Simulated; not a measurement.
# Sharvin conductance of ThCo5 (P6/mmm)

Wanted: the ballistic conductance of ThCo5 (P6/mmm) along low-index directions, as a figure of merit for narrow wires.

Program: an electronic-structure code. Level of theory: plane-wave DFT, PBEsol, PAW files, collinear spin; ballistic transport by layer matching (Landauer), zero bias. Results are calculated unless marked as measured.

### 1. Set-up

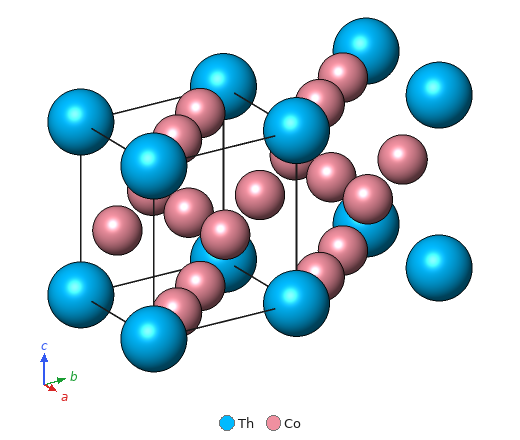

The cell as given, slightly off an axis (thorium blue, cobalt pink). 1×2×1 cells are drawn. Some periodic images of atoms are drawn too.

### 2. The bulk crystal

A single point of the primitive cell comes first: the pressure, the moment and the density of states show where the cell and the Fermi level stand.

The input, input.yaml:

```yaml
crystal:
  lattice:
    - [4.949016867, 0.0, 0.0]
    - [-2.4745084335, 4.2859743306, 0.0]
    - [0.0, 0.0, 3.99216942]
  atoms:
    - { symbol: Th, position: [0.0, 0.0, 0.0] }
    - { symbol: Co, position: [0.3333333333, 0.6666666667, 0.0], spin: 2.0 }
    - { symbol: Co, position: [0.6666666667, 0.3333333333, 0.0], spin: 2.0 }
    - { symbol: Co, position: [0.5, 0.0, 0.5], spin: 2.0 }
    - { symbol: Co, position: [0.5, 0.5, 0.5], spin: 2.0 }
    - { symbol: Co, position: [0.0, 0.5, 0.5], spin: 2.0 }
magnetization:
  spin_polarized: true
hamiltonian:
  xc: pbesol
scf:
  occupations: { method: methfessel_paxton, width: 0.05 }
kpoints:
  mp_grid: { grid: [10, 10, 10] }
output:
  dos: { projected: false, e_range: [-8, 6], de: 0.05 }
  forces: true
  stress: true
  write_potential: true
  write_density: true
  volumetric_format: npy
  elf: true
```

Run with:

```bash
dft run input.yaml --threads 4 --pin off --max-ram 15360MiB --backend cpu --events-out ev --progress --plain --runs-dir out
```

Numbers of over 12 decimals in the logs are rounded to 6 here.

Output:

```text
Engine: dft, aarch64-unknown-linux-gnu
Pseudopotentials: kind: paw
Pseudopotential: Th, paw, valence charge 12, recommended cutoff 420 eV (normal), Th.paw
Pseudopotential: Co, paw, valence charge 17, recommended cutoff 420 eV (normal), Co.paw
Functional definition: PBEsol
  exchange = pbesol_x
  correlation = pbesol_c
Crystal: 6 atoms, lattice volume = 84.679 Å³
Basis set: ecut = 420 eV, 1675 PW (Γ), exchange–correlation on 72×72×54 points (8 copies of the dense FFT grid, shifted against one another)
Bands: 65, of which v1, the nominal top of the filled ones, is band 49 counted from 1 (48 counted from 0)
Symmetry: 24 space group operations
Space group: P6/mmm (ITA 191), of the structure as read, at distance tolerance 4.4e-5 Å
Magnetic group: BNS 191.233 (UNI 1463), of the structure as read, at distance tolerance 4.4e-5 Å
k-points: 84 of 1000
Non-local potential: Th, projectors of the file, l = 0: 3, l = 1: 2, l = 2: 2, l = 3: 3
Non-local potential: Co, projectors of the file, l = 0: 3, l = 1: 2, l = 2: 3, l = 3: 1
PAW form: soft (Blöchl's): semilocal exchange-correlation on the pseudo side does not see the compensation charge
PAW frozen core: Th, regenerated for the run's functional, and the local potential with it (the file was generated under x = pbe(κ = 0.804, μ = 0.219515), c = pbe(β = 0.066725))
PAW frozen core: Co, regenerated for the run's functional, and the local potential with it (the file was generated under x = pbe(κ = 0.804, μ = 0.219515), c = pbe(β = 0.066725))
PAW one-centre angular grid: Th, 590 points (default); XC on 64 Gauss nodes
PAW one-centre angular grid: Co, 590 points (default); XC on 64 Gauss nodes
Initial density: superposition of atomic densities (chi_scale 0.1, normalization cell, long waves kept (reshape's long-wave potential 0.00 eV rms))
Starting moments: Σ|m| = 10 μB on 5 of 6 sites
Initial wavefunctions: pseudopotential atomic-orbital guess
Functional: x = pbesol(κ = 0.804, μ = 0.123457), c = pbesol(β = 0.046)
SCF iter   1: F=—  HF=-38524.179470 eV  |F-HF|=—  |Δ(HF+E_count)|=         —  Δρ=1.18e-1 (↑1.18e-1 ↓6.86e-2)  dr2=1.78e1  dr2_m=7.73e-1  M=7.360 μB ∫|m|=8.178 μB  β_m=0.30  ethr=3.10e-3  ⟨swp⟩=4.8  Hψ=31576  notcnv=0  defer=38
Mixer restart at iter 1: flushing history
preconditioner: auto → Kerker (q_TF=auto, 2.791 Å⁻¹)  [metal: Δε(μ)=0.004 eV  Ē_g=6.912 eV  σ=0.050 eV  W_gap=0.05  n_scr=26 (ndim 8)  ℏωp=29.9 eV  f_vac=0.000  D(μ)=6.29/eV (n_scr^D=70)]
spin=Collinear: Kerker preconditioning applied to the charge; magnetization (m = ρ↑ − ρ↓) channel mixes plain (no charge-response kernel on spin).
SCF iter   2: F=—  HF=-38517.849434 eV  |F-HF|=—  |Δ(HF+E_count)|=    6.33e0  Δρ=2.79e-2 (↑2.79e-2 ↓1.89e-2)  dr2=6.33e-1  dr2_m=2.80e-1  M=7.286 μB ∫|m|=8.296 μB  β_m=0.33  ethr=3.10e-3  ⟨swp⟩=2.4  Hψ=20341  notcnv=0  defer=1361
SCF iter   3: F=—  HF=-38518.990432 eV  |F-HF|=—  |Δ(HF+E_count)|=    1.14e0  Δρ=2.40e-2 (↑1.35e-2 ↓2.40e-2)  dr2=3.87e-1  dr2_m=2.14e-1  M=6.988 μB ∫|m|=8.112 μB  β_m=0.66  ethr=6.53e-4  ⟨swp⟩=2.0  Hψ=13897  notcnv=0  defer=1371
SCF iter   4: F=—  HF=-38521.155679 eV  |F-HF|=—  |Δ(HF+E_count)|=    2.17e0  Δρ=2.99e-2 (↑1.44e-2 ↓2.99e-2)  dr2=1.47e0  dr2_m=7.42e-2  M=6.554 μB ∫|m|=7.794 μB  β_m=0.83  ethr=3.99e-4  ⟨swp⟩=2.0  Hψ=16326  notcnv=0  defer=1369
SCF iter   5: F=—  HF=-38521.810309 eV  |F-HF|=—  |Δ(HF+E_count)|=   6.55e-1  Δρ=1.11e-2 (↑6.97e-3 ↓1.11e-2)  dr2=1.55e-1  dr2_m=4.86e-3  M=6.295 μB ∫|m|=7.604 μB  β_m=0.78  ethr=3.99e-4  ⟨swp⟩=3.1  Hψ=21435  notcnv=0  defer=1370
SCF iter   6: F=—  HF=-38521.790314 eV  |F-HF|=—  |Δ(HF+E_count)|=   2.00e-2  Δρ=7.72e-3 (↑6.44e-3 ↓7.72e-3)  dr2=9.67e-2  dr2_m=1.32e-3  M=6.273 μB ∫|m|=7.614 μB  β_m=0.68  ethr=1.59e-4  ⟨swp⟩=2.2  Hψ=17899  notcnv=0  defer=1439
SCF iter   7: F=—  HF=-38521.783654 eV  |F-HF|=—  |Δ(HF+E_count)|=   6.66e-3  Δρ=1.49e-3 (↑1.49e-3 ↓1.43e-3)  dr2=1.06e-2  dr2_m=7.44e-5  M=6.269 μB ∫|m|=7.644 μB  β_m=0.72  ethr=9.97e-5  ⟨swp⟩=2.0  Hψ=16001  notcnv=0  defer=1438
SCF iter   8: F=—  HF=-38521.783056 eV  |F-HF|=—  |Δ(HF+E_count)|=   5.99e-4  Δρ=6.75e-4 (↑6.75e-4 ↓4.49e-4)  dr2=8.85e-4  dr2_m=1.21e-4  M=6.274 μB ∫|m|=7.665 μB  β_m=0.86  ethr=1.09e-5  ⟨swp⟩=1.7  Hψ=11787  notcnv=0  defer=1438
SCF iter   9: F=—  HF=-38521.783421 eV  |F-HF|=—  |Δ(HF+E_count)|=   3.65e-4  Δρ=2.31e-4 (↑2.31e-4 ↓1.58e-4)  dr2=2.07e-4  dr2_m=6.51e-6  M=6.278 μB ∫|m|=7.676 μB  β_m=0.88  ethr=9.12e-7  ⟨swp⟩=2.0  Hψ=13690  notcnv=0  defer=1438
SCF iter  10: F=—  HF=-38521.778565 eV  |F-HF|=—  |Δ(HF+E_count)|=         —  Δρ=1.84e-3 (↑5.01e-4 ↓1.84e-3)  dr2=3.85e-3  dr2_m=4.39e-4  M=6.291 μB ∫|m|=7.686 μB  β_m=0.88  ethr=2.14e-7  ⟨swp⟩=2.0  Hψ=15519  notcnv=0  defer=1438
Mixer restart at iter 10: flushing history
iteration 10: the input's own smearing fills from here on; a Gaussian of 0.05 eV has filled iterations ahead of it
SCF iter  11: F=—  HF=-38521.787628 eV  |F-HF|=—  |Δ(HF+E_count)|=   9.06e-3  S|Δr|=    0.00e0  Δρ=1.55e-2 (↑4.08e-3 ↓1.55e-2)  dr2=2.72e-1  dr2_m=2.56e-2  M=6.285 μB ∫|m|=7.694 μB  β_m=0.38  ethr=2.14e-7  ⟨swp⟩=3.0  Hψ=21945  notcnv=0  defer=1438  recentre
SCF iter  12: F=—  HF=-38521.778472 eV  |F-HF|=—  |Δ(HF+E_count)|=   9.16e-3  S|Δr|=    0.00e0  Δρ=9.35e-4 (↑2.33e-4 ↓9.35e-4)  dr2=9.40e-4  dr2_m=1.22e-4  M=6.294 μB ∫|m|=7.689 μB  β_m=0.46  ethr=2.14e-7  ⟨swp⟩=2.9  Hψ=21951  notcnv=0  defer=1434
SCF iter  13: F=—  HF=-38521.778451 eV  |F-HF|=—  |Δ(HF+E_count)|=   2.06e-5  S|Δr|=    0.00e0  Δρ=2.21e-4 (↑2.21e-4 ↓1.16e-4)  dr2=7.10e-5  dr2_m=3.25e-6  M=6.293 μB ∫|m|=7.689 μB  β_m=0.40  ethr=2.14e-7  ⟨swp⟩=2.0  Hψ=13361  notcnv=0  defer=1425
SCF iter  14: F=—  HF=-38521.778449 eV  |F-HF|=—  |Δ(HF+E_count)|=   2.65e-6  S|Δr|=    0.00e0  Δρ=3.05e-4 (↑5.13e-5 ↓3.05e-4)  dr2=9.22e-5  dr2_m=1.36e-5  M=6.296 μB ∫|m|=7.693 μB  β_m=0.40  ethr=7.32e-8  ⟨swp⟩=2.0  Hψ=12481  notcnv=0  defer=1425
SCF iter  15: F=—  HF=-38521.778446 eV  |F-HF|=—  |Δ(HF+E_count)|=   2.57e-6  S|Δr|=    0.00e0  Δρ=5.17e-5 (↑8.77e-6 ↓5.17e-5)  dr2=2.87e-6  dr2_m=5.49e-7  M=6.297 μB ∫|m|=7.694 μB  β_m=0.55  ethr=7.32e-8  ⟨swp⟩=1.0  Hψ=9504  notcnv=0  defer=1425
SCF iter  16: F=—  HF=-38521.778446 eV  |F-HF|=—  |Δ(HF+E_count)|=   1.55e-8  S|Δr|=    0.00e0  Δρ=6.02e-5 (↑2.01e-5 ↓6.02e-5)  dr2=4.07e-6  dr2_m=3.49e-7  M=6.297 μB ∫|m|=7.694 μB  β_m=0.55  ethr=2.96e-9  ⟨swp⟩=1.9  Hψ=10792  notcnv=0  defer=1425
SCF iter  17: F=—  HF=-38521.778446 eV  |F-HF|=—  |Δ(HF+E_count)|=   3.13e-8  S|Δr|=    0.00e0  Δρ=1.36e-5 (↑5.50e-6 ↓1.36e-5)  dr2=2.60e-7  dr2_m=1.58e-8  M=6.297 μB ∫|m|=7.694 μB  β_m=0.63  ethr=2.96e-9  ⟨swp⟩=1.0  Hψ=9494  notcnv=0  defer=1425
SCF iter  18: F=-38521.778446 eV  HF=-38521.778446 eV  |F-HF|=5.43e-8  |Δ(HF+E_count)|=   6.42e-9  S|Δr|=    0.00e0  Δρ=8.56e-6 (↑1.38e-6 ↓8.56e-6)  dr2=6.55e-8  dr2_m=1.07e-8  M=6.297 μB ∫|m|=7.694 μB  ethr=1.03e-10  ⟨swp⟩=13.0  Hψ=66382  notcnv=0
SCF 1 converged in 18 iterations: F = -38521.778446 eV  dr2 = 6.55e-8
  greatest PAW one-centre occupation: 1.001 electrons in one spin orbital (limit 2), on the Co atom at site 2 (counted from 0), in its partial waves of l = 1
this state was not tested for a lower state beside it, because cold or Methfessel-Paxton smearing, or corrected tetrahedra, fill the levels in a way that the test cannot read (fill_not_monotonic; see scf.lower_state_search)
SCF converged after 18 iterations
Magnetization: 6.2971 μB (51.6485 up, 45.3515 down)
Absolute magnetization: 7.6949 μB (∫|ρ↑−ρ↓|, with the PAW one-centre terms)
Spin contamination: 0.2481 ħ² per cell (⟨S²⟩ above its minimum at these occupations)
Per-site moments (μB) at R_I (Å): [(-0.181771, 1.178643), (1.319132, 1.012552), (1.319132, 1.012552), (1.445707, 1.012552), (1.445707, 1.012552), (1.445707, 1.012552)]
Free energy (F): -38521.778446 eV
Harris-Foulkes:  -38521.778446 eV  (|F-HF|=5.43e-8)
Internal energy: -38521.778369 eV  (E = F + TS)
E sigma→0 (E₀):  -38521.778427 eV
Entropy (-TS):   -0.000077 eV (-0.013 meV/atom)
Fermi energy:    17.632377 eV
--- Per-component energies (eV) ---
  E_band       = -1265.430058
  E_kinetic    = 2502.305632
  E_local      = -17519.419824  (includes V_loc(G=0)·N_el)
  E_nonlocal   = 2439.248269
  E_hartree    = 7501.675648
  E_xc         = -1175.865024
  E_vxc        = -1201.832291  (∫ρ·V_xc dr)
  E_paw        = -19289.694780  (= ΣΔE_a)
  E_vpaw       = -2489.080744  (= ΣTr[D̂ρ^β])
  E_aug_tail   = 0.000250  (compensation charges beyond the density's cutoff)
  E_ewald      = -12981.107966
  E_core_change = 1.079425  (= ΣΔE_core)
  E_smearing   = -0.000077  (= −TS)
  E_closure    = -0.000000  (closes the sum)
  Σ components = -38521.778446   (vs F -38521.778446, Δ=0.00e0)
--- Forces (eV/Å), atoms counted from 1 ---
  atom   1  Th     0.00000000     0.00000000     0.00000000
  atom   2  Co    -0.00000000     0.00000000     0.00000000
  atom   3  Co    -0.00000000    -0.00000000     0.00000000
  atom   4  Co     0.00000000     0.00000000     0.00000000
  atom   5  Co     0.00000000     0.00000000     0.00000000
  atom   6  Co    -0.00000000    -0.00000000     0.00000000
  max |Σ_I F_I| component: 2.78e-17 eV/Å
--- Stress (GPa, compression-positive) ---
       -7.112896      -0.000000       0.000000
       -0.000000      -7.112896       0.000000
        0.000000       0.000000      -6.416882
  P = ⅓ Tr σ = -6.8809 GPa (-68.809 kbar)
--- Band table (eV; the first three rows and the last of 168) ---
  k-point 0 ↑: bands = [... 45 lower, 16.4475, 16.4475, 17.3078, 17.3078, 17.3143, 17.6669, 18.6599, 18.6599, ... 12 higher]
  k-point 1 ↑: bands = [... 45 lower, 16.4513, 16.4513, 17.1874, 17.1874, 17.3143, 17.6895, 18.2063, 18.5907, ... 12 higher]
  k-point 2 ↑: bands = [... 45 lower, 16.4800, 16.4800, 16.8550, 16.8550, 17.2647, 17.3144, 17.7671, 18.3850, ... 12 higher]
  k-point 83 ↓: bands = [... 45 lower, 17.6187, 17.7727, 17.8204, 18.0840, 18.3362, 18.4375, 18.6471, 19.0784, ... 12 higher]
```

The job ended after 36 s (4 threads of Arm Neoverse V1, shared host; peak memory 0.95 GiB).

The column dr2 measures how far the density is from self-consistency, as an energy; F and HF (Harris–Foulkes) agree once it is small.

Numbers from this step:

```
free energy            : -38521.7784 eV
Fermi energy           : 17.63 eV
magnetization          : 6.297 μB
absolute magnetization : 7.695 μB
site moments           : -0.1818, 1.319, 1.319, 1.446, 1.446, 1.446 μB
pressure               : -6.881 GPa
```

The density of states has structure finer than the step of the table below, so its rows give means over 0.5 eV, whole bins alone (the curve runs from -8 to 0.9 eV). Peaks (eV: height): total -2.65: 13.4, -1.95: 18.6, -1.50: 22.8, -0.35: 10.4, -0.15: 13.2, 0.15: 13.0, 0.25: 11.0; up -4.70: 2.99, -3.15: 8.48, -2.65: 8.34, -1.95: 9.60, -1.50: 15.2; down -1.95: 8.96, -1.85: 8.16, -1.55: 8.69, -0.80: 6.85, -0.15: 11.6, 0.15: 12.0, 0.25: 10.3.

Cut short of the highest computed levels, where the bands run out. The density of states by energy, zero at the Fermi level; means over each step; values in states/eV a cell:

| energy (eV) | total | up | down |
| --- | --- | --- | --- |
| -7.5 | 0.184 | 0.0994 | 0.0847 |
| -7.0 | 0.355 | 0.188 | 0.167 |
| -6.5 | 0.546 | 0.293 | 0.253 |
| -6.0 | 0.880 | 0.500 | 0.380 |
| -5.5 | 1.63 | 0.984 | 0.650 |
| -5.0 | 2.30 | 1.26 | 1.04 |
| -4.5 | 2.54 | 1.56 | 0.981 |
| -4.0 | 4.87 | 3.97 | 0.897 |
| -3.5 | 9.24 | 6.53 | 2.71 |
| -3.0 | 10.4 | 7.15 | 3.28 |
| -2.5 | 10.8 | 5.89 | 4.90 |
| -2.0 | 14.3 | 7.26 | 7.01 |
| -1.5 | 14.6 | 9.11 | 5.46 |
| -1.0 | 12.2 | 6.31 | 5.87 |
| -0.5 | 8.30 | 3.44 | 4.86 |
| 0.0 | 9.99 | 1.28 | 8.71 |
| 0.5 | 6.06 | 0.810 | 5.25 |

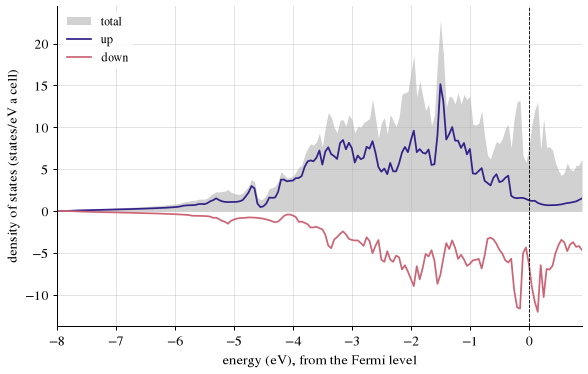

Density of states against energy. Down spins are drawn negative.

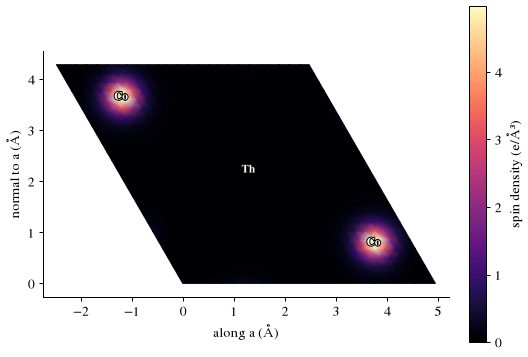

Spin density in the ab plane at fractional z = 0.000, with atoms of Th and Co within 0.2 Å of it. The map starts off the cell's origin, so that atoms lie inside it.

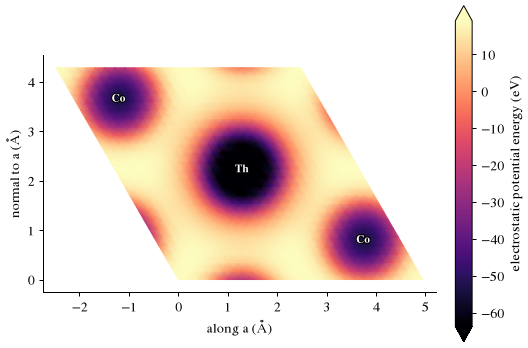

Electrostatic potential energy in the ab plane at fractional z = 0.000, with atoms of Th and Co within 0.2 Å of it. With pseudopotentials it is smooth inside the atoms' cores, unlike the true potential. The map starts off the cell's origin, so that atoms lie inside it.

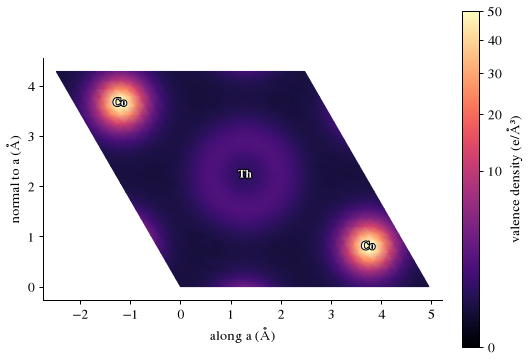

Valence density in the ab plane at fractional z = 0.000, with atoms of Th and Co within 0.2 Å of it. It is the smooth field of the valence electrons, not physical close to the nuclei. The map starts off the cell's origin, so that atoms lie inside it. The colour scale is stretched toward low values.

The pressure of -6.9 GPa shows that this functional would shrink the cell, by an amount that the stiffness sets; the lattice is kept as given.

(Continued in part 2 of 3.)

[Logs are printed without paths, hosts, clocks, repeated set-up lines and the standing remarks that a program may print on its own settings, such as how far it seeks lower states.]

[Hosts, paths, dates, database ids (printed as entryN), source tags and the programs' standing remarks are cut or masked in the printed files.]
